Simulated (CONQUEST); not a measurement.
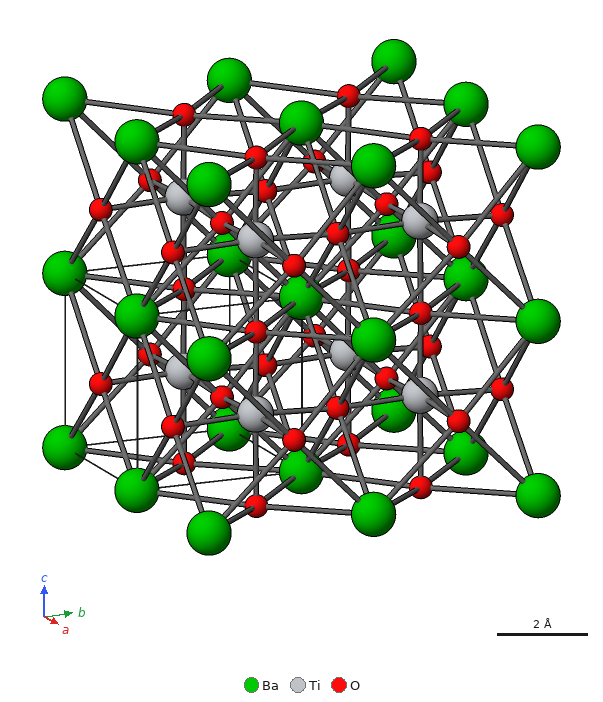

**Figure 1.** The input geometry (ball-and-stick view of the cell of the calculation, repeated 2 × 2 × 2, seen slightly off an axis).

## Single-point calculation, with input and output: BaTiO3

BaTiO3 (5 atoms in the cell), computed with Kohn-Sham DFT of a periodic cell, PBE, PseudoDojo NC PBE, no spin polarisation (CONQUEST 1.3).

The structure derives from an entry of the Crystallography Open Database. It belongs to a series of runs on one base structure; here: atoms moved at random by about 0.05 A.

### Input
```
IO.Title BaTiO3
IO.Coordinates coords.dat
IO.FractionalAtomicCoords T
IO.Iprint 2
IO.Iprint_init 1
General.NumberOfSpecies 3
General.PseudopotentialType hamann
AtomMove.TypeOfRun static
AtomMove.FullStress T
Grid.GridCutoff 150
DM.SolutionMethod diagon
Diag.MPMesh T
Diag.GammaCentred T
Diag.MPMeshX 7
Diag.MPMeshY 7
Diag.MPMeshZ 7
Diag.kT 0.00183747
minE.SCTolerance 1e-6
Basis.MultisiteSF T
Multisite.LFD T
Multisite.Smear T
SC.MaxIters 100
IO.AtomChargeOutput T
%block ChemicalSpeciesLabel
1 137.330 Ba
2 47.880 Ti
3 16.000 O
%endblock
%block Ba
Atom.NumberOfSupports 5
Atom.MultisiteRange 5
Atom.LFDRange 5
%endblock
%block Ti
Atom.NumberOfSupports 10
Atom.MultisiteRange 5
Atom.LFDRange 5
%endblock
%block O
Atom.NumberOfSupports 4
Atom.MultisiteRange 5
Atom.LFDRange 5
%endblock
```

Run on 1 thread of Intel Xeon (Sapphire Rapids), 16 GiB of memory available, shared host.

Launched with:
```bash
Conquest
```

### Log
```
Simulation cell dimensions:     7.5585 a0 x     7.5585 a0 x     7.5929 a0

      Atomic coordinates (a0)
         Atom         X         Y         Z  Species
            1    0.1163    7.4836    0.0294        1
            2    3.7819    3.7557    3.8467        2
            3    3.7827    7.5306    3.7012        3
            4    0.0035    3.8808    3.6322        3
            5    3.7266    3.8283    7.4059        3

         Monkhorst-Pack mesh:   7 x   7 x   7 gamma-centred
        This calculation includes non-local pseudopotentials,
         with a maximum core radius of     10.78210748

    Job title: BaTiO3
    Job to be run: static calculation

    Ground state search:
      Support functions represented with PAO basis
      Multi-site SFs used with local filter diagonalisation
      Non-spin-polarised electrons
      Solving for the K matrix using diagonalisation
      Using Fermi-Dirac smearing

    Integration grid size:     48 x   48 x   48

    Integration grid spacing:  0.157 a0 x 0.157 a0 x 0.158 a0

    Number of species:  3
    --------------------------------------------------------
    |   #  mass (au)  Charge (e)  SF Rad (a0)  NSF  Label  |
    --------------------------------------------------------
    |   1    137.330      10.000       15.782    5  Ba     |
    |   2     47.880      12.000       13.227   10  Ti     |
    |   3     16.000       6.000        9.914    4  O      |
    --------------------------------------------------------

          PAOs are contracted to multi-site support functions
          SCF tolerance:                 0.00000100
          SCF iterations:               100

    The functional used will be GGA PBE96

           radial cut-off to be used is taken to be max PAO cut-off radius for this species:   10.782107

           greatest ang. mom. for making density from PAOs:  2

           radial cut-off to be used is taken to be max PAO cut-off radius for this species:    8.226919

           greatest ang. mom. for making density from PAOs:  2

           radial cut-off to be used is taken to be max PAO cut-off radius for this species:    4.914330

           greatest ang. mom. for making density from PAOs:  2
    Minimum blocs/proc is     1728. Maximum blocs/proc is     1728
    set_atom_dens: In set_atomic_density, electrons :      40.000000000000
 matrix_size & matrix_size_padH =           27          27
    Init_SFcoeff: Time for making initial multi-site SF coeffficients:           7.79464600 ms

    Screened ion int: energy:    -102.915623956900 Ha

    new_SC_potl: Starting.  Tolerance:  0.10000E-05

    PulayMixSC: Starting Pulay mixing, A_up =  0.500 A_dn =  0.500
    PulayMixSC: Spin non-polarised calculation.
    Init_SFcoeff: Time for making initial multi-site SF coeffficients:           7.60962300 ms
          Harris-Foulkes Energy            :      -137.270717941277695 Ha
          (TS=0 as O(N) or entropic contribution is negligible)
          DFT Total Energy                 :      -136.681079809716550 Ha
          Total number of electrons        :        40.000000000000213
    PulayMixSC: Pulay iteration     1 residual:              0.88972E-02
    Init_SFcoeff: Time for making initial multi-site SF coeffficients:           8.02631600 ms
          Harris-Foulkes Energy            :      -136.805984145002782 Ha
          GroundState Energy (E-(1/2)TS)   :      -136.806403169991285 Ha
          Free Energy (E-TS)               :      -136.806822194979759 Ha
          DFT Total Energy                 :      -133.740034022096921 Ha
          Total number of electrons        :        40.000003202686734
    PulayMixSC: Pulay iteration     2 residual:              0.17861E-01
    Init_SFcoeff: Time for making initial multi-site SF coeffficients:           8.04422900 ms
          Harris-Foulkes Energy            :      -136.950396483978864 Ha
          (TS=0 as O(N) or entropic contribution is negligible)
          DFT Total Energy                 :      -136.804450668047252 Ha
          Total number of electrons        :        40.000002840094780
    PulayMixSC: Pulay iteration     3 residual:              0.39430E-02
    Init_SFcoeff: Time for making initial multi-site SF coeffficients:           7.85230400 ms
          Harris-Foulkes Energy            :      -136.878569012960497 Ha
          (TS=0 as O(N) or entropic contribution is negligible)
          DFT Total Energy                 :      -136.837573303211826 Ha
          Total number of electrons        :        40.000004565247906
    PulayMixSC: Pulay iteration     4 residual:              0.21264E-02
    Init_SFcoeff: Time for making initial multi-site SF coeffficients:           8.05090200 ms
          Harris-Foulkes Energy            :      -136.824264939348325 Ha
          (TS=0 as O(N) or entropic contribution is negligible)
          DFT Total Energy                 :      -136.817263282504598 Ha
          Total number of electrons        :        40.000008183807246
    PulayMixSC: Pulay iteration     5 residual:              0.82433E-03
    Init_SFcoeff: Time for making initial multi-site SF coeffficients:           7.77433500 ms
          Harris-Foulkes Energy            :      -136.833675780508969 Ha
          (TS=0 as O(N) or entropic contribution is negligible)
          DFT Total Energy                 :      -136.832322402824758 Ha
          Total number of electrons        :        40.000008820947279
    PulayMixSC: Pulay iteration     6 residual:              0.37100E-03
    Init_SFcoeff: Time for making initial multi-site SF coeffficients:           7.81387600 ms
          Harris-Foulkes Energy            :      -136.836241826509621 Ha
          (TS=0 as O(N) or entropic contribution is negligible)
          DFT Total Energy                 :      -136.836178742643853 Ha
          Total number of electrons        :        40.000008802198764
    PulayMixSC: Pulay iteration     7 residual:              0.82795E-04
    Init_SFcoeff: Time for making initial multi-site SF coeffficients:           7.83243000 ms
          Harris-Foulkes Energy            :      -136.835002264897952 Ha
          (TS=0 as O(N) or entropic contribution is negligible)
          DFT Total Energy                 :      -136.834952987260635 Ha
          Total number of electrons        :        40.000009179098605
    PulayMixSC: Pulay iteration     8 residual:              0.70854E-04
    Init_SFcoeff: Time for making initial multi-site SF coeffficients:           7.99984300 ms
          Harris-Foulkes Energy            :      -136.836270604976988 Ha
          (TS=0 as O(N) or entropic contribution is negligible)
          DFT Total Energy                 :      -136.836270539428398 Ha
          Total number of electrons        :        40.000009212847260
    PulayMixSC: Pulay iteration     9 residual:              0.39029E-05
    Init_SFcoeff: Time for making initial multi-site SF coeffficients:           7.91994000 ms
          Harris-Foulkes Energy            :      -136.836335053031263 Ha
          (TS=0 as O(N) or entropic contribution is negligible)
          DFT Total Energy                 :      -136.836334999557238 Ha
          Total number of electrons        :        40.000009208234651
    PulayMixSC: Pulay iteration    10 residual:              0.25211E-05
    Init_SFcoeff: Time for making initial multi-site SF coeffficients:           7.81520100 ms
          Harris-Foulkes Energy            :      -136.836310989189798 Ha
          (TS=0 as O(N) or entropic contribution is negligible)
          DFT Total Energy                 :      -136.836310949691949 Ha
          Total number of electrons        :        40.000009209405754
    PulayMixSC: Pulay iteration    11 residual:              0.22363E-05
    Init_SFcoeff: Time for making initial multi-site SF coeffficients:           7.69591500 ms
          Harris-Foulkes Energy            :      -136.836322631017140 Ha
          (TS=0 as O(N) or entropic contribution is negligible)
          DFT Total Energy                 :      -136.836322630378959 Ha
          Total number of electrons        :        40.000009206857968
    PulayMixSC: Pulay iteration    12 residual:              0.29530E-06
    PulayMixSC: Reached SCF tolerance of  0.29530E-06 after     12 iterations
      | Number of electrons      =        40.000009
      |* band energy as 2Tr[K.H] =       -34.145251309936512 Ha
      |  screened ion-ion energy =      -102.915623956899864 Ha
      |  Ha correction           =        -0.844835875406365 Ha
      |  XC correction           =         1.069386804712041 Ha
      |* Harris-Foulkes energy   =      -136.836322631017140 Ha
      |* DFT total energy        =      -136.836322630378959 Ha
      |  estimated accuracy      =        -0.000000000638181 Ha

    force: Forces on atoms (Ha/a0)
    force:  Atom   X              Y              Z
    force:     1  -0.0167259587   0.0161073112  -0.0181232214
    force:     2   0.0035065501   0.0028401389  -0.0029909238
    force:     3   0.0063725481   0.0061657298   0.0098482614
    force:     4  -0.0036649019  -0.0137403768   0.0155028751
    force:     5   0.0109774824  -0.0109826549  -0.0045918657

    force: Maximum force :        0.01812322(Ha/a0) on atom         1 in z direction
    force: Force Residual:        0.01885393 Ha/a0
    force: Total stress:         -0.86243627     0.26849120    -0.44283322 GPa
                             0.28940002    -1.02997357     0.94126233
                            -0.45680045     0.87050125    -3.42912565
    force: Average pressure:      1.77384516 GPa

    force: Finished force
    get_E_and_F: Change in energy during last step of electronic optimisation: -0.11642E-04

    BIBLIOGRAPHY: Please consider citing the following references in the conquest.bib file

    CONQUEST:         Bowler2002pt, Miyazaki2004, Nakata2020
    Basis:            Bowler2019, Nakata2014, Nakata2015
    DM:               Bowler:2006xr
    Pseudopotentials: Hamann2013, Bowler2019
    XC functional:    Perdew1996
```

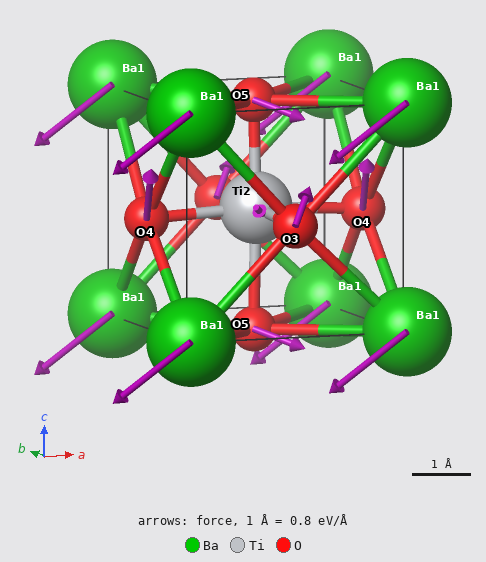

**Figure 2.** Forces on the atoms as pink arrows (ball-and-stick view of the cell of the calculation, seen slightly off an axis; atoms are numbered from 1 in the order of the input). The largest act on Ba1 (1.51 eV/Å); O4 (1.08 eV/Å); O5 (0.83 eV/Å); O3 (0.68 eV/Å). The geometry is not a stationary point of this energy.

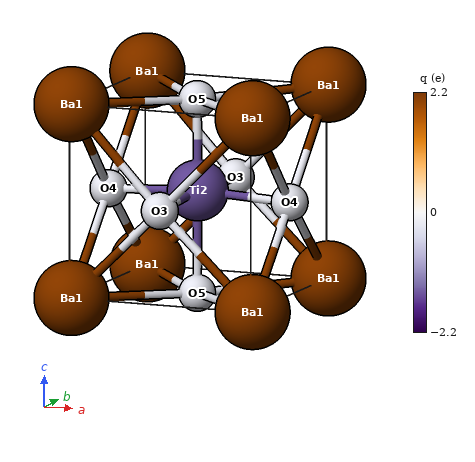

**Figure 3.** Mulliken charges, as the colour of each atom (ball-and-stick view of the cell of the calculation, seen slightly off an axis; atoms are numbered from 1 in the order of the input). By element: Ba +2.08, Ti −1.47 and O −0.22 to −0.19 e.

### Results in brief

| quantity | value |
| --- | --- |
| outcome | converged |
| space group (tolerance 0.01 Å) | P1 (1) |
| electrons treated | 40 |
| free energy | −3723.5060 eV |
| Fermi energy | −6.642 eV |
| gap on the k-point mesh | 2.20 eV |
| pressure | 1.77 GPa |
| largest force (length of the vector) | 1.515 eV/Å |
| wall time | 2.6 min |
| peak memory | 1.5 GiB |
